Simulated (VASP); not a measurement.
# NiO: structure and properties in VASP, part 2 of 6

How well does PBE + D3(BJ) + U reproduce what experiment finds for NiO? The cell is relaxed first, and properties follow on it. The start is a cell from a database of measured crystal structures.

VASP 6.6.1, plane waves and PAW; the level of theory is named at each step.

Still holding for the runs below: The cell holds one magnetic atom, so no antiferromagnetic order fits into it. Experiment finds antiferromagnetic order in this phase (below 523 K, arxiv:1210.6675), so this ferromagnetic run describes another state. The valence top and the conduction bottom belong to opposite spins.

So far, gap on the k-mesh (eV): step 2 (full relaxation (PBE + D3(BJ) + U)) 1.89. The relaxed cell has a = 4.182 Å (conventional setting).

## 3. Single point with fields (PBE + D3(BJ) + U)

Level of this step: PBE with D3(BJ), DFT+U (Ni d 5 eV), spin-polarised from a ferromagnetic start (one magnetic atom a cell); plane waves and PAW (Ni, O) (VASP).

The relaxed cell gets a fresh self-consistent run, on a basis set for its own volume, to fix the density and to check the remaining stress.

Contents of INCAR:

```
SYSTEM = NiO
PREC = Accurate
ENCUT = 520
EDIFF = 1E-06
NELM = 100
ISMEAR = 0
SIGMA = 0.05
LREAL = .FALSE.
ALGO = Normal
GGA = PE
IVDW = 12
NBANDS = 15
ISPIN = 2
MAGMOM = 1 0
LDAU = .TRUE.
LDAUTYPE = 2
LDAUL = 2 -1
LDAUU = 5 0
LDAUJ = 0 0
LDAUPRINT = 1
LASPH = .TRUE.
LMAXMIX = 4
LORBIT = 11
LWAVE = .FALSE.
LCHARG = .TRUE.
ISIF = 2
LELF = .TRUE.
LVHAR = .TRUE.
```

Contents of POSCAR:

```
NiO
1.0
    0.0000000000      2.0908002819      2.0908002819
    2.0908002819      0.0000000000      2.0908002819
    2.0908002819      2.0908002819      0.0000000000
Ni O
1 1
Direct
    0.0000000000      0.0000000000      0.0000000000
    0.5000000000      0.5000000000      0.5000000000
```

Contents of KPOINTS:

```
Automatic mesh
0
Gamma
8 8 8
0 0 0
```

Potentials, in the order of the species: Ni and O (PBE family, release 64).

Run with:

```
$ mpirun -np 2 vasp_std
```

The program printed:

```text
[banner, memory and clock lines left out]
running    2 mpi-ranks, on    1 nodes
 distrk:  each k-point on    2 cores,    1 groups
 distr:  one band on    1 cores,    2 groups

 POSCAR found type information on POSCAR NiO
 POSCAR found :  2 types and       2 ions
 LDA part: xc-table for (Slater+PW92), standard interpolation
|                                                                             |
|           W    W    AA    RRRRR   N    N  II  N    N   GGGG   !!!           |
|           W    W   A  A   R    R  NN   N  II  NN   N  G    G  !!!           |
|           W    W  A    A  R    R  N N  N  II  N N  N  G       !!!           |
|           W WW W  AAAAAA  RRRRR   N  N N  II  N  N N  G  GGG   !            |
|           WW  WW  A    A  R   R   N   NN  II  N   NN  G    G                |
|           W    W  A    A  R    R  N    N  II  N    N   GGGG   !!!           |
|                                                                             |
|     The number of bands has been changed from the values supplied in        |
|     The orbitals not found in the WAVECAR file will be initialized with     |
|     random numbers, which is usually adequate. For correlated               |
|     calculations, however, you should redo the groundstate calculation.     |
|     I found NBANDS = 15. Now, NBANDS = 16.                                  |
|                                                                             |

 POSCAR, INCAR and KPOINTS ok, starting setup
 FFT: planning ... GRIDC
 FFT: planning ... GRID_SOFT
 FFT: planning ... GRID
 WAVECAR not read
 entering main loop
       N       E                     dE             d eps       ncg     rms          rms(c)
DAV:   1     0.793865853533E+02    0.79387E+02   -0.73652E+03  1928   0.125E+03
DAV:   2    -0.571217265029E+01   -0.85099E+02   -0.74970E+02  2104   0.248E+02
DAV:   3    -0.991596860671E+01   -0.42038E+01   -0.41232E+01  2200   0.598E+01
DAV:   4    -0.994927481549E+01   -0.33306E-01   -0.33299E-01  2240   0.517E+00
DAV:   5    -0.994985957090E+01   -0.58476E-03   -0.58475E-03  2272   0.681E-01    0.167E+01
DAV:   6    -0.999836270126E+01   -0.48503E-01   -0.14640E+01  2240   0.741E+01    0.183E+01
DAV:   7    -0.100830672752E+02   -0.84705E-01   -0.12520E+00  2128   0.286E+01    0.900E+00
DAV:   8    -0.102551416457E+02   -0.17207E+00   -0.19699E-01  2256   0.448E+00    0.550E+00
DAV:   9    -0.103332612670E+02   -0.78120E-01   -0.46509E-02  2368   0.700E+00    0.433E-01
DAV:  10    -0.103380107530E+02   -0.47495E-02   -0.22227E-02  2456   0.204E+00    0.331E-01
DAV:  11    -0.103380155601E+02   -0.48072E-05   -0.22434E-03  2480   0.102E+00    0.106E-01
DAV:  12    -0.103382195812E+02   -0.20402E-03   -0.16355E-04  2096   0.318E-01    0.461E-02
DAV:  13    -0.103382659701E+02   -0.46389E-04   -0.60382E-05  2752   0.163E-01    0.168E-02
DAV:  14    -0.103382699596E+02   -0.39895E-05   -0.16831E-05  2288   0.427E-02    0.530E-03
DAV:  15    -0.103382700102E+02   -0.50547E-07   -0.62176E-07  1304   0.136E-02
   1 F= -.10868226E+02 E0= -.10868226E+02  d E =-.473325E-20  mag=     2.0000
```

The job ended after 22 s (2 MPI ranks of Intel Xeon Platinum 8375C at 2.90GHz (Ice Lake), shared host; peak memory 0.26 GiB; 42 s of CPU time).

From OUTCAR (step 3):

```text
  LATTYP: Found a face centered cubic cell.
 ALAT       =     4.1816005638

The static configuration has the point symmetry O_h .

 Found     29 irreducible k-points:

   k-points           NKPTS =     29   k-points in BZ     NKDIM =     29   number of bands    NBANDS=     16

   ENCUT  =  520.0 eV  38.22 Ry    6.18 a.u.   5.50  5.50  5.50*2*pi/ulx,y,z

   NELECT =      16.0000    total number of electrons

atom =   1  type =  1  l = 2

 onsite density matrix

spin component  1

  0.9800  0.0000  0.0000  0.0000 -0.0000
  0.0000  0.9800 -0.0000  0.0000  0.0000
  0.0000 -0.0000  1.0308 -0.0000  0.0000
  0.0000  0.0000 -0.0000  0.9800  0.0000
 -0.0000  0.0000  0.0000  0.0000  1.0308

spin component  2

  0.9780  0.0000  0.0000  0.0000 -0.0000
  0.0000  0.9780 -0.0000  0.0000  0.0000
  0.0000 -0.0000  0.1535 -0.0000 -0.0000
  0.0000  0.0000 -0.0000  0.9780  0.0000
 -0.0000  0.0000 -0.0000  0.0000  0.1535

 occupancies and eigenvectors

  o =  0.1535  v =  0.0000  0.0000  0.0000  0.0000  0.0000  0.0000  0.0000 -1.0000 -0.0000 -0.0012      0.0000  0.0000  0.0000  0.0000  0.0000  0.0000  0.0000  0.0000  0.0000  0.0000
  o =  0.1535  v =  0.0000  0.0000  0.0000  0.0000  0.0000  0.0000  0.0000 -0.0012 -0.0000  1.0000      0.0000  0.0000  0.0000  0.0000  0.0000  0.0000  0.0000  0.0000  0.0000  0.0000
  o =  0.9780  v =  0.0000  0.0000  0.0000  0.0000  0.0000  1.0000  0.0000  0.0000  0.0000  0.0000      0.0000  0.0000  0.0000  0.0000  0.0000  0.0000  0.0000  0.0000  0.0000  0.0000
  o =  0.9780  v =  0.0000  0.0000  0.0000  0.0000  0.0000  0.0000  0.2895 -0.0000 -0.9572 -0.0000      0.0000  0.0000  0.0000  0.0000  0.0000  0.0000  0.0000  0.0000  0.0000  0.0000
  o =  0.9780  v =  0.0000  0.0000  0.0000  0.0000  0.0000  0.0000  0.9572  0.0000  0.2895 -0.0000      0.0000  0.0000  0.0000  0.0000  0.0000  0.0000  0.0000  0.0000  0.0000  0.0000
  o =  0.9800  v =  0.0000 -0.4212 -0.0000  0.9070 -0.0000  0.0000  0.0000  0.0000  0.0000  0.0000      0.0000  0.0000  0.0000  0.0000  0.0000  0.0000  0.0000  0.0000  0.0000  0.0000
  o =  0.9800  v =  1.0000  0.0000  0.0000  0.0000  0.0000  0.0000  0.0000  0.0000  0.0000  0.0000      0.0000  0.0000  0.0000  0.0000  0.0000  0.0000  0.0000  0.0000  0.0000  0.0000
  o =  0.9800  v =  0.0000 -0.9070 -0.0000 -0.4212  0.0000  0.0000  0.0000  0.0000  0.0000  0.0000      0.0000  0.0000  0.0000  0.0000  0.0000  0.0000  0.0000  0.0000  0.0000  0.0000
  o =  1.0308  v =  0.0000 -0.0000  1.0000 -0.0000  0.0074  0.0000  0.0000  0.0000  0.0000  0.0000      0.0000  0.0000  0.0000  0.0000  0.0000  0.0000  0.0000  0.0000  0.0000  0.0000
  o =  1.0308  v =  0.0000  0.0000 -0.0074  0.0000  1.0000  0.0000  0.0000  0.0000  0.0000  0.0000      0.0000  0.0000  0.0000  0.0000  0.0000  0.0000  0.0000  0.0000  0.0000  0.0000

 E-fermi :   7.2652

 spin component 1
 k-point     1 :       0.0000    0.0000    0.0000
  band No.  band energies     occupation
    ...
      5       2.4124      1.00000
      6       2.4124      1.00000
      7       5.2875      1.00000
      8       5.2875      1.00000
      9       5.2875      1.00000
     10       9.4638      0.00000
     11      25.1123      0.00000
     12      25.1123      0.00000
     13      25.1123      0.00000
     14      25.7524      0.00000
    ...

 k-point     2 :       0.1250    0.0000    0.0000
  band No.  band energies     occupation
    ...
      5       2.4573      1.00000
      6       2.4574      1.00000
      7       4.5532      1.00000
      8       5.6013      1.00000
      9       5.6013      1.00000
     10      10.5154      0.00000
     11      22.1701      0.00000
     12      24.9142      0.00000
     13      24.9142      0.00000
     14      27.7657      0.00000
    ...

 k-point     3 :       0.2500    0.0000    0.0000
  band No.  band energies     occupation
    ...
      5       2.6394      1.00000
      6       2.6395      1.00000
      7       3.9927      1.00000
      8       6.2280      1.00000
      9       6.2280      1.00000
     10      12.2330      0.00000
     11      19.5767      0.00000
     12      23.6260      0.00000
     13      23.6260      0.00000
     14      27.8285      0.00000
    ...

 k-point     4 :       0.3750    0.0000    0.0000
  band No.  band energies     occupation
    ...
      5       2.8549      1.00000
      6       2.8549      1.00000
      7       4.0378      1.00000
      8       6.7544      1.00000
      9       6.7544      1.00000
     10      13.3006      0.00000
     11      18.1605      0.00000
     12      22.2775      0.00000
     13      22.2776      0.00000
     14      27.8172      0.00000
    ...

 Edisp (eV)   -0.52996

  Total      -0.00956    -0.00956    -0.00956     0.00000     0.00000     0.00000
  in kB      -0.83804    -0.83804    -0.83804     0.00000     0.00000     0.00000
  external pressure =       -0.84 kB  Pullay stress =        0.00 kB

  energy-cutoff  :      520.00
  volume of cell :       18.28
      direct lattice vectors                 reciprocal lattice vectors
     0.000000000  2.090800282  2.090800282    -0.239142880  0.239142880  0.239142880
     2.090800282  0.000000000  2.090800282     0.239142880 -0.239142880  0.239142880
     2.090800282  2.090800282  0.000000000     0.239142880  0.239142880 -0.239142880

 POSITION                                       TOTAL-FORCE (eV/Angst)
 -----------------------------------------------------------------------------------
      0.00000      0.00000      0.00000         0.000000     -0.000000     -0.000000
      2.09080      2.09080      2.09080        -0.000000      0.000000      0.000000
 -----------------------------------------------------------------------------------
    total drift:                                0.000000     -0.000000     -0.000000

  FREE ENERGIE OF THE ION-ELECTRON SYSTEM (eV)
  ---------------------------------------------------
  free  energy   TOTEN  =       -10.8682256495 eV

  energy  without entropy=      -10.8682256495  energy(sigma->0) =      -10.86822565

 total charge
# of ion       s       p       d       tot
------------------------------------------
    1        0.342   0.421   8.216   8.979
    2        1.548   3.476   0.000   5.025
--------------------------------------------------
tot          1.890   3.897   8.216  14.003

 magnetization (x)
# of ion       s       p       d       tot
------------------------------------------
    1        0.011   0.014   1.759   1.784
    2        0.020   0.181   0.000   0.201
--------------------------------------------------
tot          0.032   0.194   1.759   1.985

[... 4 parts as in an earlier step ...]

[... 9 further parts left out ...]
```

With spin, VASP writes an ELF for each channel.

This step gave:

```yaml
scf_cycles: 15
bands: 16
fermi_energy: 7.265 eV
pressure: -0.08380 GPa
```

Valence electrons inside each PAW sphere by angular momentum. Sphere charges, by row:

```tsv
atom	s (e)	p (e)	d (e)	tot (e)
Ni1	0.342	0.421	8.216	8.979
O2	1.548	3.476	0	5.025
```

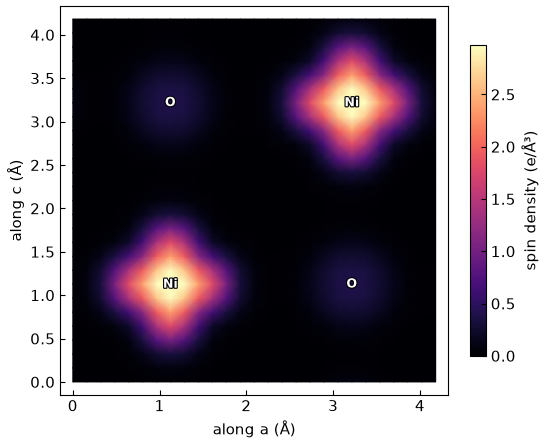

Spin density in the ac plane of the conventional cell at fractional y = 0.000, with atoms of Ni and O within 0.2 Å of it. The map starts off the cell's origin, so that atoms lie inside it.

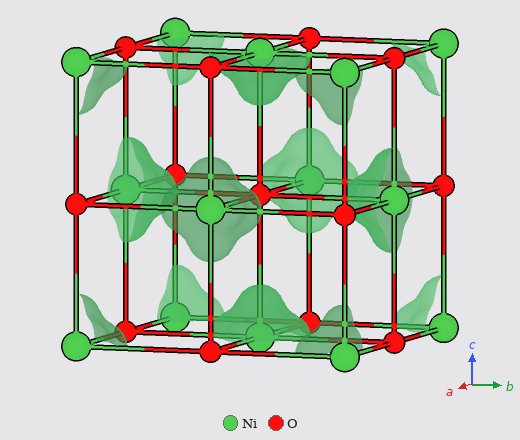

Surface of spin density = 0.45 e/Å³, which holds about 70 % of the integral of its size.

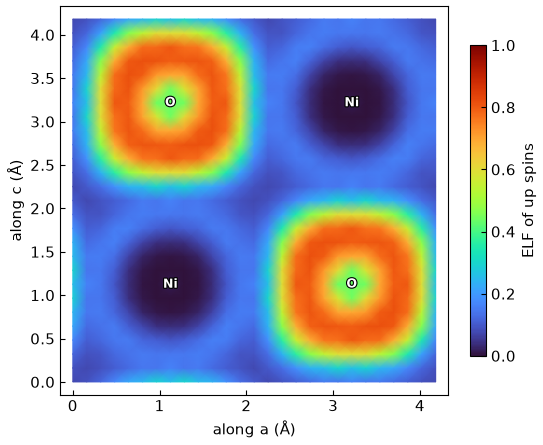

ELF of up spins in the ac plane of the conventional cell at fractional y = 0.000, with atoms of Ni and O within 0.2 Å of it. It is the smooth field of the valence electrons, not physical close to the nuclei. The map starts off the cell's origin, so that atoms lie inside it.

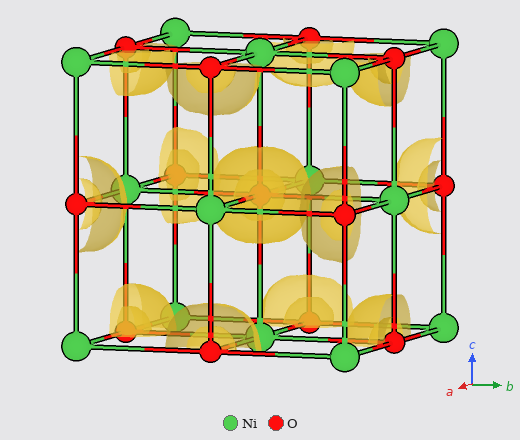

Surface of ELF of up spins = 0.74.

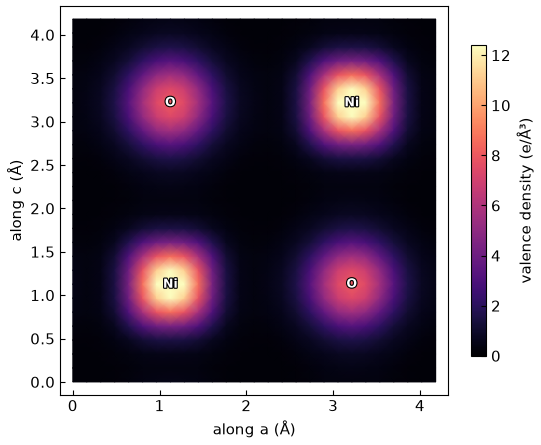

Valence density in the ac plane of the conventional cell at fractional y = 0.000, with atoms of Ni and O within 0.2 Å of it. It is the smooth field of the valence electrons, not physical close to the nuclei. The map starts off the cell's origin, so that atoms lie inside it.

In this run the pressure is -0.08 GPa, small enough to go on.

(Part 2 of 6 ends here.)

[Lines on the potential files, build, host, timing and source positions are cut from VASP's logs without a mark.]

[Logs are printed without paths, hosts, clocks, repeated set-up lines and the standing remarks that a program may print on its own settings, such as how far it seeks lower states.]

[Hosts, paths, dates, database ids (printed as entryN), source tags and the programs' standing remarks are cut or masked in the printed files.]

[A measured line is paired with the nearest computed mode of its activity, which favours agreement.]

[In band tables of VASP the shares of atoms and orbitals are scaled to a sum of 1 inside the atoms' spheres.]
